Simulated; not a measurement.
# Fe_B (+1) in a 54-atom cell of BP (F-43m), part 2 of 2

One charge state (+1) of a substitutional impurity in BP (F-43m), run in a cell of 54 host atoms with 1 B taken out and 1 Fe put in.

Plane-wave PAW DFT, r2SCAN; relaxation and single points of a defect supercell at fixed charge in a uniform background.

So far: The starting structure; Relaxing the atoms, r2SCAN.

### Step 2. Relaxing the atoms, r2SCAN (continued)

Level of this step: plane-wave PAW DFT, r2SCAN; relaxation of all atoms of a defect supercell at fixed charge in a uniform background; PAW set soft_1.

The steps of the relaxation:

```tsv
step	energy less that of the first step (eV)	largest force component (eV/Å)
1	0.0000	3.4992
2	-2.3241	1.2048
3	-2.8255	0.1855
4	-2.8358	0.0365
5	-2.8363	0.0123
6	-2.8364	0.0051
7	-2.8364	0.0012
```

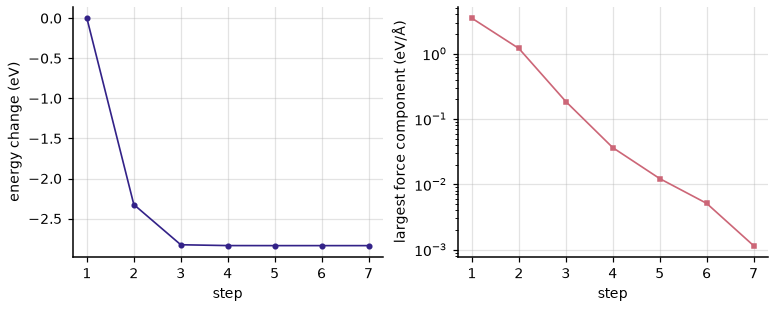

Energy and largest force along the relaxation.

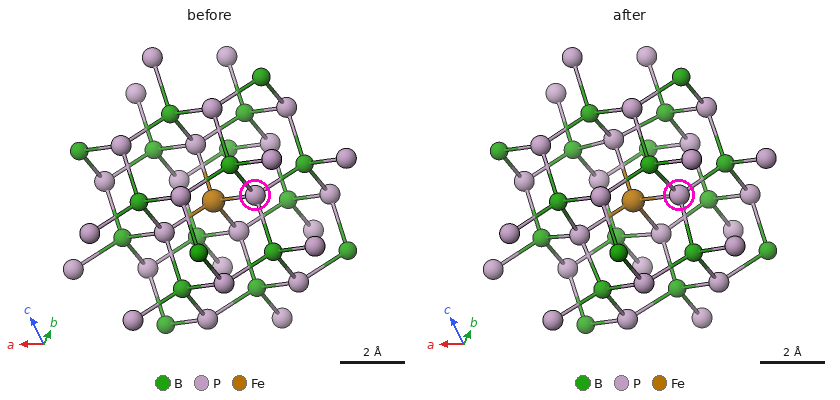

Before and after: the atoms that start within 5 Å of the centre. P28, which moves most, is ringed if it is among them.

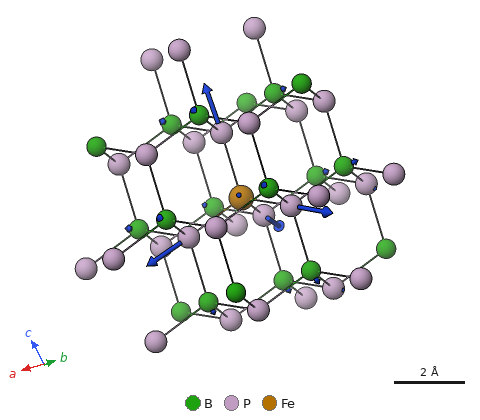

Displacements in the relaxation from the typed sites near the centre, exaggerated, the mean shift taken out; the longest in the cell stands for 0.18 Å.

The atoms that moved most (Å, from the sites as typed, ahead of the random displacement, the mean shift of all atoms taken out):

```tsv
atom	dx	dy	dz	length
P28	0.099	-0.117	0.099	0.182
P40	-0.104	0.108	0.096	0.178
P24	0.096	0.108	-0.104	0.178
P22	-0.090	-0.103	-0.090	0.163
B5	-0.019	0.024	-0.013	0.033
B35	0.018	-0.024	-0.013	0.033
B37	-0.013	0.024	-0.019	0.033
B51	-0.013	-0.024	0.018	0.033
```

The largest force component ends at 0.0012 eV/Å, within the tolerance of 0.02 eV/Å. The energy fell by 2.84 eV, counted from the randomly displaced start.

Neighbours of Fe47 at the end:

```tsv
atom	distance (Å)
P24	2.138
P40	2.138
P28	2.139
P22	2.143
B53	3.212
B11	3.225
B43	3.225
B9	3.226
B25	3.226
B41	3.234
B51	3.236
B35	3.236
B5	3.240
B37	3.240
B45	3.245
B29	3.245
```

### Step 3. Single point on the relaxed structure

This run also reports how far each state near the gap is spread, and the spin density at the nuclei.

qp1_M2.point/input.yaml

```yaml
crystal:
  checkpoint: "../qp1_M2.relax.run"
  host: checkpoint
total_charge: 1
basis:
  ecutwfc: 500
  xc_grid: 2
hamiltonian:
  xc: r2scan
  pseudopotentials: { kind: paw, paw: { folder: soft_1 } }
kpoints:
  mp_grid: { grid: [2, 2, 2], shift: [0.5, 0.5, 0.5] }
magnetization:
  spin_polarized: true
  initial_magnetization: 2
  spin_locking: { lock_magnetization: hard }
scf:
  occupations: { method: fixed }
  max_iter: 100
output:
  forces: true
  eigenvalues: true
  charged_corrections:
    epsilon: 9.31
    static_epsilon: 9.42
    defect_position: [0.666667, 0.333333, 0.666667]
  eigenstates: { localisation: true }
  populations: true
  efg: {}
  band_densities: [{ bands: [v1, v1] }, { bands: [c1, c1] }]
  write_density: true
  write_potential: true
  volumetric_format: npy
checkpoint:
  read: "../qp1_M2.relax.run"
  write: "../qp1_M2.point.run"
  compress: false
  write_wavefunctions: false
  write_every: 100000
```

Command:

```console
$ dft run input.yaml --threads 4 --pin off --max-ram 7536MiB --backend cpu --events-out ev --progress --plain --runs-dir out
```

Numbers of over 12 decimals in the logs are rounded to 6 here.

Log:

```text
[...]
Warning: at least one further symmetry operation maps every atom of the structure, as the run holds it, onto an atom to within 2.17e-5 (fractional), and is not used: no operation is sought that the atoms, as the run holds them, miss by more than 2.00e-5, [...]
[...]
crystal.checkpoint: the structure is that of <dir>, a `relax` run, at its step 7: its result, under r2scan at a charge of 1 e; 54 atoms read, 1 with a starting moment; crystal.structure_sha256 for this input is
[...]
Crystal: 54 atoms, lattice volume = 630.129 Å³
Basis set: ecut = 500 eV, 16049 PW (Γ), exchange–correlation on 144×144×144 points (8 copies of the dense FFT grid, shifted against one another)
Bands: 169, of which v1, the nominal top of the filled ones, is band 114 counted from 1 (113 counted from 0)
Symmetry: 1 space group operations
[...]
k-points: 4 of 8 (time reversal used)
[...]
Stability of the state it starts from, as read at its close in the collinear treatment: not read, because the mixer in use, unlike msr1, does not test its closes by its own steps (another_mixer); its run was given moments
Starting moments: Σ|m| = 2 μB on 1 of 54 sites; this step starts from the density that it was given
[...]
SCF iter   1: F=—  HF=-29086.186929 eV  |F-HF|=—  |Δ(HF+E_count)|=         —  Δρ=2.56e-6 (↑1.93e-6 ↓2.56e-6)  dr2=4.44e-8  dr2_τ=4.72e-10  dr2_m=8.72e-10  M=2.000 μB ∫|m|=2.657 μB  β_m=1.20  ethr=6.22e-11  ⟨swp⟩=3.4  Hψ=3193  notcnv=0
[...]
SCF iter   2: F=-29086.186929 eV  HF=-29086.186929 eV  |F-HF|=4.81e-8  |Δ(HF+E_count)|=   3.06e-8  Δρ=2.24e-6 (↑1.62e-6 ↓2.24e-6)  dr2=3.18e-8  dr2_τ=3.11e-10  dr2_m=7.48e-10  M=2.000 μB ∫|m|=2.657 μB  ethr=1.95e-11  ⟨swp⟩=9.1  Hψ=6362  notcnv=0
SCF 1 converged in 2 iterations: F = -29086.186929 eV  dr2 = 3.18e-8
[...]
this state was not tested for a lower state beside it, because the mixer in use, unlike msr1, does not test its closes by its own steps (another_mixer; see scf.mixing.algorithm and scf.lower_state_search)
SCF converged after 2 iterations
Magnetization: 2.0000 μB (115.0000 up, 113.0000 down)
Absolute magnetization: 2.6637 μB (∫|ρ↑−ρ↓|, with the PAW one-centre terms)
[...]
Per-site moments (μB) at R_I (Å): [(-0.000244219, 0.808113), (-0.000499497, 0.809323), (-0.00019383, 0.808228), [... 51 left out ...]
Free energy (F): -29086.186929 eV
[...]
Internal energy: -29086.186929 eV  (E = F + TS)
E sigma→0 (E₀):  -29086.186929 eV
Fermi energy:    9.728288 (↑ 9.827521, ↓ 9.065375) eV
[...]
--- Forces (eV/Å), atoms counted from 1 ---
  atom   1  B     -0.00013694    -0.00010745     0.00011152
  atom   2  P     -0.00016307    -0.00004292    -0.00004257
  [... 6 atoms left out ...]
  atom   9  B     -0.00014019     0.00014249     0.00001504
  [... 12 atoms left out ...]
  atom  22  P     -0.00053348    -0.00120140    -0.00054340
  [... 1 atom left out ...]
  atom  24  P      0.00040541    -0.00018381    -0.00015368
  atom  25  B      0.00011022     0.00042900     0.00008476
  [... 2 atoms left out ...]
  atom  28  P     -0.00048422     0.00066266    -0.00056601
  atom  29  B      0.00022533     0.00045706     0.00047115
  [... 10 atoms left out ...]
  atom  40  P      0.00050321    -0.00027161     0.00013303
  atom  41  B      0.00010764     0.00000483     0.00009141
  [... 5 atoms left out ...]
  atom  47  Fe     0.00018563     0.00046082     0.00024237
  [... 5 atoms left out ...]
  atom  53  B      0.00055061    -0.00064134     0.00051572
  [... 1 atom left out ...]
  max |Σ_I F_I| component: 2.56e-3 eV/Å
--- PAW observables at the nuclei: V_zz in 10²¹ V/m², potentials from the cell's mean, atoms counted from 1 ---
  [... 16 lines on atoms farther from the defect left out ...]
  atom   9  B  V_zz =    +0.305692   η = 0.4560   by run symmetry: allowed
            electrostatic potential = -325.939948 V   contact ρ = 485.165090 e/Å³   contact ρ_s (e/Å³): all electrons +0.087687, valence +0.085831
  [... 24 lines on atoms farther from the defect left out ...]
  atom  22  P  V_zz =    +0.448612   η = 0.1657   by run symmetry: allowed
[...]
atom  24  P  V_zz =    -0.823394   η = 0.4336   by run symmetry: allowed
[...]
atom  25  B  V_zz =    +0.305730   η = 0.4559   by run symmetry: allowed
[...]
atom  28  P  V_zz =    +0.639353   η = 0.9603   by run symmetry: allowed
[...]
atom  29  B  V_zz =    -0.135001   η = 0.8579   by run symmetry: allowed
[...]
atom  40  P  V_zz =    -0.823828   η = 0.4339   by run symmetry: allowed
[...]
atom  41  B  V_zz =    +0.272733   η = 0.7744   by run symmetry: allowed
[...]
atom  47  Fe V_zz =   +10.930179   η = 0.1593   by run symmetry: allowed
[...]
atom  53  B  V_zz =    +0.317900   η = 0.5736   by run symmetry: allowed
[...]
--- Charged-cell corrections in eV (Makov–Payne, q = +1.000 e, ε = 9.310 of the electrons, 9.420 with the ions) ---
[...]
E_corr1          = +0.260537  (monopole, q²α_M/2εL)
  F Makov-Payne    = n/a  (the rows are of the electrons' constant alone; dft place-levels tells what screens the charge)
[...]
--- Band table (eV; the first three rows and the last of 8) ---
[...]
[... further k-points left out ...]
--- Löwdin populations: 54 sites ---
  site symbol       q [e]    m [muB]
     0      B      3.6260    -0.0004
     1      P      4.2645     0.0015
  [... 6 atoms left out ...]
     8      B      3.6249     0.0175
  [... 12 atoms left out ...]
    21      P      4.4895    -0.0408
  [... 1 atom left out ...]
    23      P      4.5111    -0.0168
    24      B      3.6249     0.0175
  [... 2 atoms left out ...]
    27      P      4.5092    -0.0200
    28      B      3.6363    -0.0003
  [... 10 atoms left out ...]
    39      P      4.5111    -0.0168
    40      B      3.6235     0.0216
  [... 5 atoms left out ...]
    46     Fe     15.4004     2.0621
  [... 5 atoms left out ...]
    52      B      3.6244     0.0190
  [... 1 atom left out ...]
  spilling = 0.008378 (of n_electrons = 228.000000)
--- Band densities, each state counted as filled ---
  window                                       electrons  max residual (eV)  cut levels
  bands: [v1, v1]                    1.000000 + 1.000000             8.9e-5           1
  bands: [c1, c1]                    1.000000 + 1.000000             8.1e-5           0
```

Run time: 1.8 min. Hardware: 4 threads of Arm Neoverse N1, shared host; peak memory 3.1 GiB; 7 min of CPU time.

States next to the filling edge at the first k-point, on the run's own zero (eigenstates.tsv). The participation number counts the atoms that a state is spread over, of 54; bands count from 0.

```tsv
spin	band	energy (eV)	occupation	participation	largest share on	share
down	107	8.170	1.00	43.2	Fe47	0.08
down	108	8.232	1.00	44.3	Fe47	0.07
down	109	8.364	1.00	44.9	Fe47	0.07
down	110	8.808	1.00	2.1	Fe47	0.69
down	111	8.994	1.00	43.6	Fe47	0.06
down	112	9.046	1.00	44.3	Fe47	0.06
down	113	9.629	0.00	2.0	Fe47	0.70
down	114	10.596	0.00	5.3	Fe47	0.40
down	115	11.051	0.00	5.9	Fe47	0.37
down	116	11.301	0.00	7.9	Fe47	0.33
down	117	11.426	0.00	51.8	P2	0.03
up	109	8.164	1.00	47.8	B53	0.03
up	110	8.185	1.00	40.7	Fe47	0.07
up	111	8.246	1.00	44.0	P48	0.04
up	112	8.893	1.00	42.8	Fe47	0.04
up	113	8.894	1.00	42.3	Fe47	0.05
up	114	9.828	1.00	7.6	Fe47	0.29
up	115	10.380	0.00	9.3	Fe47	0.24
up	116	10.427	0.00	9.3	Fe47	0.24
up	117	11.388	0.00	52.1	P16	0.02
up	118	11.396	0.00	52.5	P14	0.03
up	119	11.409	0.00	51.8	P2	0.03
```

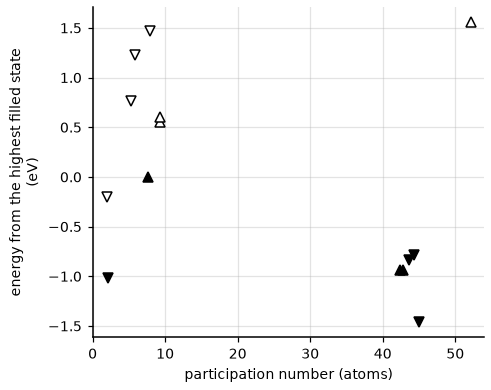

States next to the filling edge at the first k-point: energy against spread. Filled marks are occupied, open marks empty; triangles up and down are the spins.

Under r2SCAN at the first k-point of a 2×2×2 shifted mesh, the highest filled state is spin up, spread over 8 of 54 atoms, and the lowest empty one, 0.20 eV below it, is spin down, spread over 2 of 54 atoms.

Valence electrons by atom (Löwdin), nearest atoms first, with the excess over far atoms of the same element, which can also hold differences between inequivalent host sites (the log counts sites from 0):

```tsv
atom	distance from the centre (Å)	electrons	excess
Fe47	0.02	15.400	-
P22	2.13	4.489	0.217
P24	2.14	4.511	0.239
P28	2.14	4.509	0.237
P40	2.15	4.511	0.239
B41	3.22	3.623	-0.002
B25	3.22	3.625	-0.001
B53	3.22	3.624	-0.002
```

The largest moments in the atoms' spheres: Fe47 1.84, P22 -0.02, P28 -0.02, P24 -0.02, P40 -0.02, B41 0.01 μB.

Isotropic hyperfine couplings from the contact spin densities (Fermi contact term with core polarisation, no dipolar part), the largest:

```tsv
atom	isotope	distance from the centre (Å)	contact spin density (e/Å³)	A (MHz)
P2	31P	4.94	0.295	39.6
P16	31P	4.94	0.258	34.6
P32	31P	4.94	0.258	34.6
P22	31P	2.13	-0.209	-28.0
P28	31P	2.14	-0.173	-23.2
P34	31P	4.94	0.171	22.9
P40	31P	2.15	-0.159	-21.3
P24	31P	2.14	-0.159	-21.3
P4	31P	4.94	0.138	18.5
P20	31P	4.94	0.138	18.5
```

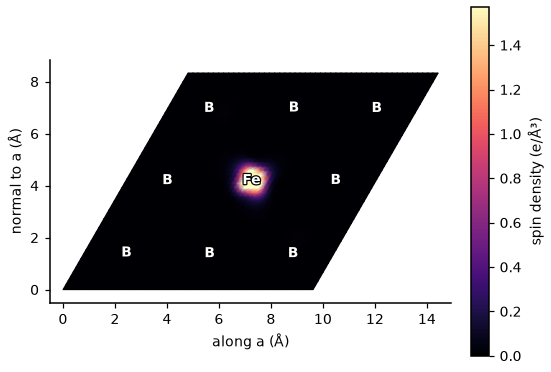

Spin density in the ac plane at fractional y = 0.333, through the centre, with atoms of B and Fe within 0.45 Å of it.

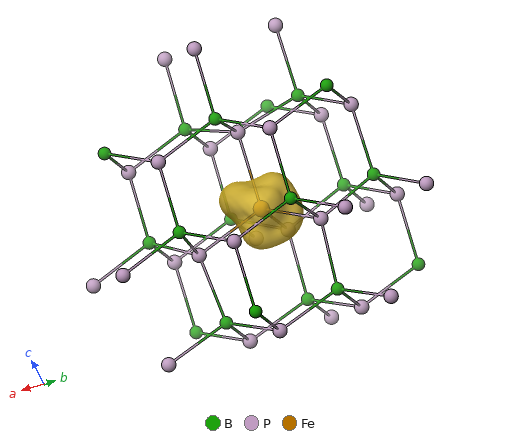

Surface of spin density = 0.072 e/Å³, which holds about 70 % of the integral of its size. Atoms within 5.5 Å of the centre are drawn.

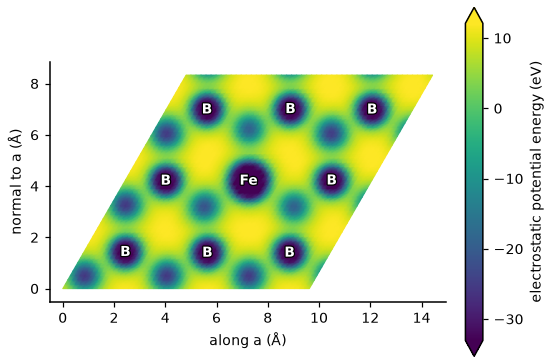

Electrostatic potential energy in the ac plane at fractional y = 0.333, through the centre, with atoms of B and Fe within 0.45 Å of it. With pseudopotentials it is smooth inside the atoms' cores, unlike the true potential.

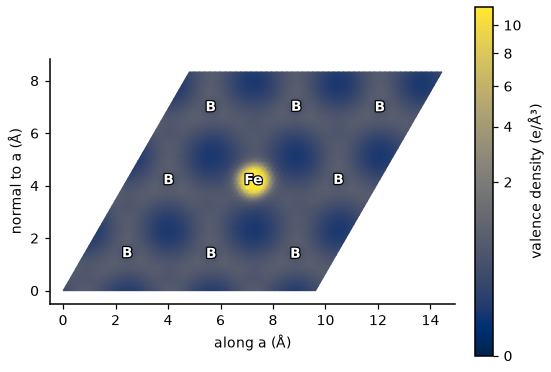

Valence density in the ac plane at fractional y = 0.333, through the centre, with atoms of B and Fe within 0.45 Å of it. It is the smooth field of the valence electrons, not physical close to the nuclei. The colour scale is stretched toward low values.

From the caveats of place-levels on the r2SCAN run of this state at a 2×2×2 shifted mesh, each cut to its opening words:

- charge +1 (2 μB): its alignment with the host at atomic sites is doubtful: the mean over the far sites moves by -0.1106 eV from their farther parts to their nearer, more than [...]
- charge +1 (2 μB): its moments are held at its close (magnetization.spin_locking), by a field of 0.099 eV a Bohr magneton, and its energy and levels are of the state that this [...]
- charge +1 (2 μB): flagged: stability check not made

### Step 4. Outcome

```json
{
  "charge": "+1",
  "total moment": "2.00 μB, locked in the input",
  "energy over the lowest state of this charge, uncorrected": "0.64 eV",
  "energy gained in the first finished relaxation of this state as set up": "2.84 eV, from the randomly displaced start",
  "largest displacement from the ideal sites": "0.18 Å",
  "neighbours of Fe47": "P 2.14, P 2.14, P 2.14, P 2.14, B 3.21, B 3.22, B 3.22, B 3.23, B 3.23, B 3.23, B 3.24, B 3.24, B 3.24, B 3.24 Å",
  "correction by place-levels, image charge and alignment (r2SCAN)": "0.39 eV",
  "move of Fe47 off its site": "0.02 Å",
  "highest filled state at the first k-point": "spin up, spread over 8 of 54 atoms",
  "lowest empty state at the first k-point": "0.20 eV below it, spin down, spread over 2 of 54 atoms",
  "largest moment in an atom's sphere": "1.84 μB on Fe47",
  "largest contact hyperfine coupling": "40 MHz (31P, P2)"
}
```

What this shows: At charge +1 the cell relaxes by 2.84 eV from its start (a figure that depends in part on that start) in its first finished relaxation; after the last one (r2SCAN) atoms stand up to 0.18 Å from the ideal sites; at the first k-point the highest filled state is spread over 8 of 54 atoms and the lowest empty one lies 0.20 eV below it. place-levels (r2SCAN) holds charge +1 at 0 μB (lowest), 2 μB (0.64 eV over the lowest) and 4 μB (1.15 eV over the lowest), and puts (+1/0) at 0.36 eV above the valence top, with a gap of 1.41 eV. Another run of this charge, with another spin or start, lies 0.64 eV lower under r2SCAN at a 2×2×2 shifted mesh, so this is not the ground state. The energy fell by 2.836 eV from the randomly displaced start; against the sites as typed, P28 ends farthest off, by 0.18 Å, once the mean shift is taken out. What this leaves open: r2SCAN makes the gap too small and tends to spread out bound carriers.

[Logs are printed without paths, hosts, clocks, repeated set-up lines and the standing remarks that a program may print on its own settings, such as how far it seeks lower states.]

[Hosts, paths, dates, database ids (printed as entryN), source tags and the programs' standing remarks are cut or masked in the printed files.]

[A defect's name tells the site on which it was built; relaxed atoms can leave that site.]

[For some hosts the program warned that the k-mesh of the response run may be too coarse for force constants and the static dielectric constant; such warnings are not shown here.]
